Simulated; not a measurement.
# Two runs on Mg₃As

System: Mg₃As (P-6m2, 4 atoms in the cell).
Method of run A: DFT PBEsol, scalar-relativistic, plane waves, PAW, no spin polarisation.

The structure was made by swapping elements on the sites of another compound; it need not be a known phase. Text and figures count atoms from 1; the logs count them from 0 in places.

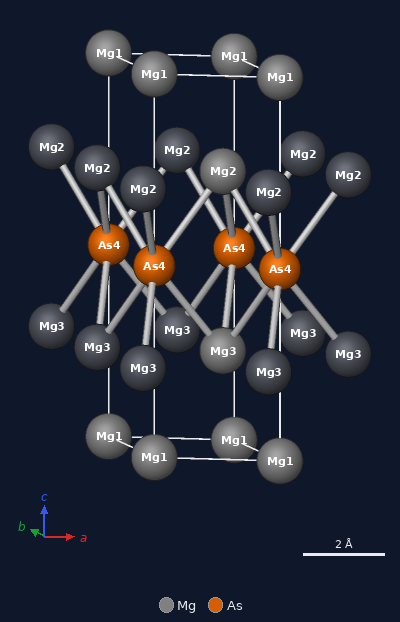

Figure 1. The structure (ball-and-stick view of the cell of the calculation, seen slightly off an axis; neighbours outside the cell are drawn fainter; atoms are numbered from 1 in the order of the input).

Input file, run A:
```yaml
crystal:
  lattice:
    - [3.162550416, 0.0, 0.0]
    - [-1.581275208, 2.7388490011, 0.0]
    - [0.0, 0.0, 9.6947936377]
  atoms:
    - { symbol: Mg, position: [0.0, 0.0, 0.0] }
    - { symbol: Mg, position: [0.66666667, 0.33333333, 0.7340210819] }
    - { symbol: Mg, position: [0.66666667, 0.33333333, 0.2659789181] }
    - { symbol: As, position: [0.0, 0.0, 0.5] }
basis:
  ecutwfc: 420
kpoints:
  mp_grid: { grid: [15, 15, 6] }
hamiltonian:
  xc: pbesol
scf:
  occupations: { method: gaussian, width: 0.1 }
output:
  forces: true
  stress: true
  eigenvalues: true
  populations: true
```

Launched with:
```bash
dft run input.yaml --threads 1 --pin off --max-ram 1331MiB --backend cpu --events-out ev --progress --plain --runs-dir out
```

Hardware: 1 thread of an x86-64 CPU, shared host.

Output, shortened to warnings, some set-up lines, iterations and results (run A):
```
Basis set: ecut = 420 eV, 1593 PW (Γ), exchange–correlation on 48×48×144 points (8 copies of the dense FFT grid, shifted against one another)
Symmetry: 12 space group operations
k-points: 108 of 1350 (time reversal used)
Initial density: superposition of atomic densities (neutral atoms: chi_scale 0, normalization atom), corrected by the library's trained network
[...]
SCF iter   1: F=—  HF=-10549.349512 eV  |F-HF|=—  |Δ(HF+E_count)|=         —  Δρ=3.45e-3  dr2=3.64e-2  ethr=1.77e-3  ⟨swp⟩=5.9  Hψ=12391  notcnv=0
SCF iter   2: F=—  HF=-10549.342452 eV  |F-HF|=—  |Δ(HF+E_count)|=   7.06e-3  Δρ=1.99e-3  dr2=1.59e-2  ethr=8.09e-5  ⟨swp⟩=1.0  Hψ=3783  notcnv=0
SCF iter   3: F=—  HF=-10549.338935 eV  |F-HF|=—  |Δ(HF+E_count)|=   3.52e-3  Δρ=5.19e-4  dr2=5.35e-4  ethr=3.53e-5  ⟨swp⟩=1.9  Hψ=3452  notcnv=0
SCF iter   4: F=—  HF=-10549.338795 eV  |F-HF|=—  |Δ(HF+E_count)|=   1.40e-4  Δρ=2.25e-4  dr2=1.35e-4  ethr=1.19e-6  ⟨swp⟩=1.8  Hψ=3447  notcnv=0
SCF iter   5: F=—  HF=-10549.338774 eV  |F-HF|=—  |Δ(HF+E_count)|=   2.07e-5  Δρ=4.61e-5  dr2=5.99e-6  ethr=3.00e-7  ⟨swp⟩=2.0  Hψ=4007  notcnv=0
SCF iter   6: F=—  HF=-10549.338755 eV  |F-HF|=—  |Δ(HF+E_count)|=   1.92e-5  Δρ=2.65e-5  dr2=7.19e-7  ethr=1.33e-8  ⟨swp⟩=2.0  Hψ=4015  notcnv=0
SCF iter   7: F=-10549.338755 eV  HF=-10549.338755 eV  |F-HF|=2.08e-8  |Δ(HF+E_count)|=   1.37e-7  Δρ=5.22e-6  dr2=3.68e-8  ethr=2.22e-10  ⟨swp⟩=6.9  Hψ=11954  notcnv=0
SCF 1 converged in 7 iterations: F = -10549.338755 eV  dr2 = 3.68e-8
SCF converged after 7 iterations
Free energy (F): -10549.338755 eV
Harris-Foulkes:  -10549.338755 eV  (|F-HF|=2.08e-8)
Internal energy: -10549.327560 eV  (E = F + TS)
E sigma→0 (E₀):  -10549.333157 eV
Entropy (-TS):   -0.011195 eV (-2.799 meV/atom)
Fermi energy:    7.520338 eV
--- Per-component energies (eV) ---
  E_band       = -1290.032703
  E_kinetic    = 328.490726
  E_local      = -6808.035699  (includes V_loc(G=0)·N_el)
  E_nonlocal   = -379.630091
  E_hartree    = 2803.793246
  E_xc         = -163.962398
  E_vxc        = -189.770419  (∫ρ·V_xc dr)
  E_paw        = -2636.182665  (= ΣΔE_a)
  E_vpaw       = 151.319645  (= ΣTr[D̂ρ^β])
  E_aug_tail   = 0.000000  (compensation charges beyond the density's cutoff)
  E_ewald      = -3694.943695
  E_core_change = 1.143015  (= ΣΔE_core)
  E_smearing   = -0.011195  (= −TS)
  E_closure    = 0.000000  (closes the sum)
  Σ components = -10549.338755   (vs F -10549.338755, Δ=0.00e0)
--- Forces (eV/Å), atoms counted from 1 ---
  atom   1  Mg    -0.00000000    -0.00000000    -0.00000000
  atom   2  Mg     0.00000000     0.00000000    -0.18012888
  atom   3  Mg     0.00000000     0.00000000     0.18012888
  atom   4  As     0.00000000     0.00000000     0.00000000
  max |Σ_I F_I| component: 2.80e-17 eV/Å
--- Stress (GPa, compression-positive) ---
        0.545305       0.000000       0.000000
        0.000000       0.545305      -0.000000
        0.000000      -0.000000      -2.359647
  P = ⅓ Tr σ = -0.4230 GPa (-4.230 kbar)
--- Löwdin populations: 4 sites ---
  site symbol       q [e]
     0     Mg      9.4086
     1     Mg      9.2334
     2     Mg      9.2334
     3     As     15.9251
  spilling = 0.026655 (of n_electrons = 45.000000)
```

For run B the input was changed thus:
```diff
-  mp_grid: { grid: [15, 15, 6] }
+  mp_grid: { grid: [6, 6, 2] }
-  populations: true
```

Predict how the results change.

The free energy of run B is 3.6 meV per atom higher, which measures how much it depends on this numerical setting. The pressure goes from −0.42 to −0.66 GPa. The largest force goes from 0.180 to 0.042 eV/Å. The number of SCF iterations is the same. The irreducible k-points go from 108 to 14.

Output, shortened to warnings, some set-up lines, iterations and results (run B):
```
Basis set: ecut = 420 eV, 1593 PW (Γ), exchange–correlation on 48×48×144 points (8 copies of the dense FFT grid, shifted against one another)
Symmetry: 12 space group operations
k-points: 14 of 72 (time reversal used)
Initial density: superposition of atomic densities (neutral atoms: chi_scale 0, normalization atom), corrected by the library's trained network
[...]
SCF iter   1: F=—  HF=-10549.331311 eV  |F-HF|=—  |Δ(HF+E_count)|=         —  Δρ=3.14e-3  dr2=2.28e-2  ethr=1.77e-3  ⟨swp⟩=6.1  Hψ=1595  notcnv=0
SCF iter   2: F=—  HF=-10549.326774 eV  |F-HF|=—  |Δ(HF+E_count)|=   4.54e-3  Δρ=1.85e-3  dr2=1.34e-2  ethr=5.07e-5  ⟨swp⟩=1.7  Hψ=522  notcnv=0
SCF iter   3: F=—  HF=-10549.324852 eV  |F-HF|=—  |Δ(HF+E_count)|=   1.92e-3  Δρ=5.68e-4  dr2=2.90e-3  ethr=2.99e-5  ⟨swp⟩=1.4  Hψ=380  notcnv=0
SCF iter   4: F=—  HF=-10549.324451 eV  |F-HF|=—  |Δ(HF+E_count)|=   4.01e-4  Δρ=3.03e-4  dr2=1.08e-4  ethr=6.45e-6  ⟨swp⟩=2.0  Hψ=494  notcnv=0
SCF iter   5: F=—  HF=-10549.324401 eV  |F-HF|=—  |Δ(HF+E_count)|=   5.03e-5  Δρ=1.44e-4  dr2=3.68e-5  ethr=2.39e-7  ⟨swp⟩=2.0  Hψ=510  notcnv=0
SCF iter   6: F=—  HF=-10549.324386 eV  |F-HF|=—  |Δ(HF+E_count)|=   1.44e-5  Δρ=2.18e-5  dr2=1.58e-6  ethr=8.18e-8  ⟨swp⟩=2.0  Hψ=493  notcnv=0
SCF iter   7: F=-10549.324386 eV  HF=-10549.324386 eV  |F-HF|=3.01e-8  |Δ(HF+E_count)|=   2.27e-7  Δρ=6.15e-6  dr2=5.40e-8  ethr=2.22e-10  ⟨swp⟩=5.1  Hψ=1650  notcnv=0
SCF 1 converged in 7 iterations: F = -10549.324386 eV  dr2 = 5.40e-8
SCF converged after 7 iterations
Free energy (F): -10549.324386 eV
Harris-Foulkes:  -10549.324386 eV  (|F-HF|=3.01e-8)
Internal energy: -10549.316164 eV  (E = F + TS)
E sigma→0 (E₀):  -10549.320275 eV
Entropy (-TS):   -0.008222 eV (-2.056 meV/atom)
Fermi energy:    7.686016 eV
--- Per-component energies (eV) ---
  E_band       = -1291.520084
  E_kinetic    = 328.387278
  E_local      = -6806.473924  (includes V_loc(G=0)·N_el)
  E_nonlocal   = -379.624181
  E_hartree    = 2802.321586
  E_xc         = -163.895636
  E_vxc        = -189.687730  (∫ρ·V_xc dr)
  E_paw        = -2636.230607  (= ΣΔE_a)
  E_vpaw       = 151.241870  (= ΣTr[D̂ρ^β])
  E_aug_tail   = 0.000000  (compensation charges beyond the density's cutoff)
  E_ewald      = -3694.943695
  E_core_change = 1.143015  (= ΣΔE_core)
  E_smearing   = -0.008222  (= −TS)
  E_closure    = 0.000000  (closes the sum)
  Σ components = -10549.324386   (vs F -10549.324386, Δ=0.00e0)
--- Forces (eV/Å), atoms counted from 1 ---
  atom   1  Mg    -0.00000000    -0.00000000    -0.00000000
  atom   2  Mg    -0.00000000    -0.00000000    -0.04229369
  atom   3  Mg    -0.00000000    -0.00000000     0.04229369
  atom   4  As     0.00000000     0.00000000     0.00000000
  max |Σ_I F_I| component: 3.30e-17 eV/Å
--- Stress (GPa, compression-positive) ---
       -1.085693       0.000000       0.000000
        0.000000      -1.085693      -0.000000
        0.000000      -0.000000       0.178570
  P = ⅓ Tr σ = -0.6643 GPa (-6.643 kbar)
```

The two runs side by side:

```csv
quantity,run A,run B
outcome,converged,converged
free energy per atom (eV),−2637.3347,−2637.3311
"energy per atom, smearing taken to zero (eV)",−2637.3333,−2637.3301
gap on the mesh (eV),0.00,0.00
pressure (GPa),−0.42,−0.66
largest force (eV/Å),0.180,0.042
SCF iterations,7,7
irreducible k-points,108,14
plane waves at Γ,1593,1593
wall time (shared host),38 s,4.8 s
```
